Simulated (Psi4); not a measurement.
**B3LYP/6-31G(d) (Cartesian functions) run of C3H6 (propene)**

What is the vertical ionisation energy of C3H6 (propene) at B3LYP/6-31G* (Cartesian functions)? 

The calculation is run with Psi4 1.11.

2 further runs of the same task are left out: 2 set aside as unsound or not needed.

**The experiment to reproduce.**

From NIST CCCBDB, for the gas: dipole moment 0.36 D.

How close the calculation comes is told below.

## (1) Starting point

C3H6: 9 atoms, total charge 0, spin state singlet. As SMILES, `C=CC`. The shape is that of a PBE0-D4/def2-TZVP optimisation.

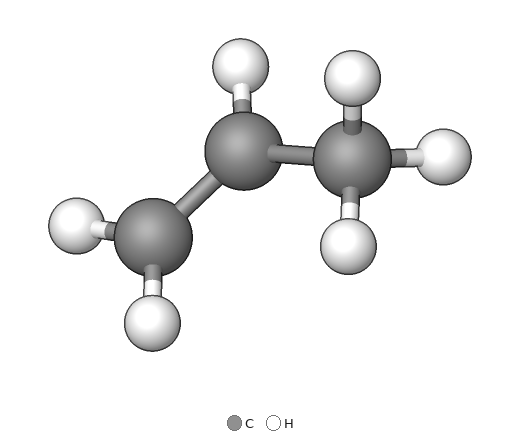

The structure, seen from a chosen angle (carbon grey, hydrogen white).

## (2) Energy and forces at B3LYP/6-31G(d) (Cartesian functions)

Input file job.inp:

```
memory 1.6 GB

molecule mol {
  C     -1.129400     0.554100    -0.580200
  C      0.157600     0.266300    -0.447400
  C      0.744900    -0.543600     0.656400
  H     -1.864800     0.202700     0.137400
  H     -1.495500     1.149800    -1.408200
  H      0.857000     0.641500    -1.192300
  H      1.261600    -1.425300     0.264300
  H      1.490400     0.033400     1.212800
  H     -0.021900    -0.879100     1.357300
  symmetry c1
  no_reorient
  no_com
}

set {
  basis 6-31G*
  puream false
  e_convergence 1e-09
  d_convergence 1e-08
  scf_type pk
  dft_radial_points 99
  dft_spherical_points 590
}

e_tot = gradient("b3lyp")
```

On the command line:

```
$ psi4 -n 1 job.inp job.out
```

job.out:

```text
[...]
  Running in c1 symmetry.
[...]
  Nuclear repulsion =   70.998120861376321
[...]
  Multiplicity = 1
[...]
  Nalpha       = 12
  Nbeta        = 12
[...]
    Number of basis functions: 57
[...]
   @RKS iter   1:  -117.63185509815193   -3.14484e-01   1.24143e-02 ADIIS/DIIS
[...]
   @RKS iter  10:  -117.90732872799954   -2.50822e-11   9.28586e-09 DIIS
[...]
    Orbital Energies [Eh]
    ---------------------
    Doubly Occupied:
       1A    -10.184520     2A    -10.178332     3A    -10.170800
       4A     -0.782858     5A     -0.681627     6A     -0.550093
       7A     -0.463586     8A     -0.417008     9A     -0.410115
      10A     -0.368185    11A     -0.342620    12A     -0.250301
[...]
  @RKS Final Energy:  -117.90732872799954
   => Energetics <=
    Nuclear Repulsion Energy =             70.9981208613763215
    One-Electron Energy =                -297.4455988372395723
    Two-Electron Energy =                 123.5064706326106574
    DFT Exchange-Correlation Energy =     -14.9663213847469443
    Empirical Dispersion Energy =           0.0000000000000000
    VV10 Nonlocal Energy =                  0.0000000000000000
    Total Energy =                       -117.9073287279995412
[...]
 Multipole Moments:
 ------------------------------------------------------------------------------------
     Multipole            Electronic (a.u.)      Nuclear  (a.u.)        Total (a.u.)
 ------------------------------------------------------------------------------------
 L = 1.  Multiply by 2.5417464519 to convert [e a0] to [Debye]
 Dipole X            :          2.2698694           -2.1440833            0.1257862
 Dipole Y            :         -2.6646534            2.6150030           -0.0496504
 Dipole Z            :          3.5532318           -3.5071427            0.0460891
 Magnitude           :                                                    0.1428689
[...]
  -Total Gradient:
     Atom            X                  Y                   Z
    ------   -----------------  -----------------  -----------------
       1        0.006801992646    -0.001700136260     0.000967094521
       2       -0.004658803294    -0.001163288124     0.002902111557
       3       -0.002105851878     0.001757356834    -0.002285306447
       4        0.001844251822     0.000201631821    -0.000732308838
       5        0.001603427521    -0.001088379969     0.001274437001
       6       -0.001606847914    -0.000507434798     0.001192502017
       7       -0.001322809776     0.002413069032     0.000302267099
       8       -0.001811161637    -0.000876184081    -0.001837560869
       9        0.001256081064     0.000963223353    -0.001783081198
[...]
```

Wall time 16 s (1 thread of Intel Xeon Platinum 8375C at 2.90GHz (Ice Lake), shared host); peak memory 1 GiB.

## (3) The doublet cation

Input file c3h6.xyz:

```xyz
9
C3H6
C     -1.129400     0.554100    -0.580200
C      0.157600     0.266300    -0.447400
C      0.744900    -0.543600     0.656400
H     -1.864800     0.202700     0.137400
H     -1.495500     1.149800    -1.408200
H      0.857000     0.641500    -1.192300
H      1.261600    -1.425300     0.264300
H      1.490400     0.033400     1.212800
H     -0.021900    -0.879100     1.357300
```

Input file c3h6.py:

```python
import psi4

psi4.set_memory(1600000000)
psi4.set_num_threads(1)
psi4.set_output_file('output.dat', False)

with open('c3h6.xyz') as f:
    atoms = ''.join(f.readlines()[2:])
molecule = psi4.geometry('1 2\n' + atoms + 'symmetry c1\nno_reorient\nno_com')

psi4.set_options({
    'basis': '6-31G*',
    'reference': 'uks',
    'puream': False,
    'e_convergence': 1e-09,
    'd_convergence': 1e-08,
    'scf_type': 'pk',
    'dft_radial_points': 99,
    'dft_spherical_points': 590,
    'maxiter': 100,
})

e, wfn = psi4.gradient("b3lyp", molecule=molecule, return_wfn=True)
psi4.oeprop(wfn, "MULLIKEN_CHARGES", "DIPOLE", "QUADRUPOLE", title="B3LYP")
print('gradient / Eh bohr^-1')
print(e.np.round(6))
print(f'energy = {wfn.energy():.10f} Eh')
for k, v in sorted(psi4.core.scalar_variables().items()):
    print(f'{k:45s} {v:18.10f}')
```

On the command line:

```
$ python c3h6.py
```

output.dat:

```text
[...]
  Running in c1 symmetry.
[...]
  Nuclear repulsion =   70.998120861376321
[...]
  Multiplicity = 2
[...]
  Nalpha       = 12
  Nbeta        = 11
[...]
    Number of basis functions: 57
[...]
   @UKS iter   1:  -117.43247354111267   -1.15102e-01   8.59412e-03 DIIS/ADIIS
[...]
   @UKS iter  12:  -117.55488485825211   -1.27898e-12   3.85400e-09 DIIS
[...]
   @S^2 Observed:                7.517846889E-01
[...]
  @UKS Final Energy:  -117.55488485825211
   => Energetics <=
    Nuclear Repulsion Energy =             70.9981208613763215
    One-Electron Energy =                -290.7314829449631475
    Two-Electron Energy =                 116.8918254863939268
    DFT Exchange-Correlation Energy =     -14.7133482610592026
    Empirical Dispersion Energy =           0.0000000000000000
    VV10 Nonlocal Energy =                  0.0000000000000000
    Total Energy =                       -117.5548848582521089
[...]
  -Total Gradient:
     Atom            X                  Y                   Z
    ------   -----------------  -----------------  -----------------
       1        0.092094386828    -0.019330349275     0.007550035686
       2       -0.108040178132     0.030859185496    -0.021457266753
       3        0.030162498076    -0.008650883437     0.005948212610
       4        0.002688780114     0.000532671704    -0.001467669374
       5        0.001986765489    -0.002025718992     0.002648117946
       6       -0.001512855830    -0.001124194900     0.002096027514
       7       -0.008385882958     0.002516768121     0.005019090039
       8       -0.009319676320    -0.003626913286     0.001036771189
       9        0.000326380565     0.000849299066    -0.001373160179
[...]
 Multipole Moments:
 ------------------------------------------------------------------------------------
     Multipole            Electronic (a.u.)      Nuclear  (a.u.)        Total (a.u.)
 ------------------------------------------------------------------------------------
 L = 1.  Multiply by 2.5417464519 to convert [e a0] to [Debye]
 Dipole X            :          1.8152422           -2.1440833           -0.3288410
 Dipole Y            :         -2.2728569            2.6150030            0.3421461
 Dipole Z            :          3.0601245           -3.5071427           -0.4470183
 Magnitude           :                                                    0.6519400
 L = 2.  Multiply by 1.3450342976 to convert [e a0^2] to [Debye ang]
 Quadrupole XX       :        -84.0844197           76.3972305           -7.6871893
 Quadrupole XY       :         31.0622081          -32.8875001           -1.8252920
[...]
```

The script printed:

```text
gradient / Eh bohr^-1
[[ 0.092094 -0.01933   0.00755 ]
 [-0.10804   0.030859 -0.021457]
 [ 0.030162 -0.008651  0.005948]
 [ 0.002689  0.000533 -0.001468]
 [ 0.001987 -0.002026  0.002648]
 [-0.001513 -0.001124  0.002096]
 [-0.008386  0.002517  0.005019]
 [-0.00932  -0.003627  0.001037]
 [ 0.000326  0.000849 -0.001373]]
energy = -117.5548848583 Eh
CURRENT ENERGY                                   -117.5548848583
CURRENT REFERENCE ENERGY                         -117.5548848583
DD SOLVATION ENERGY                                 0.0000000000
DFT FUNCTIONAL TOTAL ENERGY                      -117.5548848583
DFT TOTAL ENERGY                                 -117.5548848583
DFT VV10 ENERGY                                     0.0000000000
DFT XC ENERGY                                     -14.7133482611
GRID ELECTRONS ALPHA                               12.0000002708
GRID ELECTRONS BETA                                11.0000003135
GRID ELECTRONS TOTAL                               23.0000005843
NUCLEAR REPULSION ENERGY                           70.9981208614
ONE-ELECTRON ENERGY                              -290.7314829450
PCM POLARIZATION ENERGY                             0.0000000000
PE ENERGY                                           0.0000000000
SCF ITERATION ENERGY                             -117.5548848583
SCF ITERATIONS                                     12.0000000000
SCF TOTAL ENERGY                                 -117.5548848583
TWO-ELECTRON ENERGY                               116.8918254864
XC GRID RADIAL POINTS                              99.0000000000
XC GRID SPHERICAL POINTS                          590.0000000000
XC GRID TOTAL POINTS                           495162.0000000000
```

It took 32 s on 1 thread of Intel Xeon Platinum 8375C at 2.90GHz (Ice Lake), shared host; peak memory 1 GiB.

## (4) Results

At B3LYP/6-31G* (Cartesian functions):

```
                                          quantity          value
                        singlet C3H6: total energy  -117.90733 Eh
                       singlet C3H6: dipole moment         0.36 D
                         singlet C3H6: HOMO energy       -6.81 eV
                         singlet C3H6: LUMO energy        0.83 eV
                       singlet C3H6: HOMO–LUMO gap        7.64 eV
            singlet C3H6: largest force on an atom     0.364 eV/Å
                      doublet cation: total energy  -117.55488 Eh
doublet cation: HOMO energy (highest over α and β)      -15.58 eV
 doublet cation: LUMO energy (lowest over α and β)      -12.34 eV
                              doublet cation: ⟨S²⟩          0.752
          doublet cation: largest force on an atom     5.882 eV/Å
vertical ionisation energy (to the doublet cation)       9.590 eV
```

In words: The vertical ionisation energy comes to 9.59 eV (221 kcal/mol). The largest force (singlet C3H6) is 0.36 eV/Å: the shape isn't a stationary point for this species at this level. −ε(HOMO) before ionisation, 6.81 eV, is 2.78 eV below this ionisation energy. At B3LYP/6-31G*: The measured dipole moment is 0.36 D (NIST CCCBDB); the computed value is within 0.01 D.
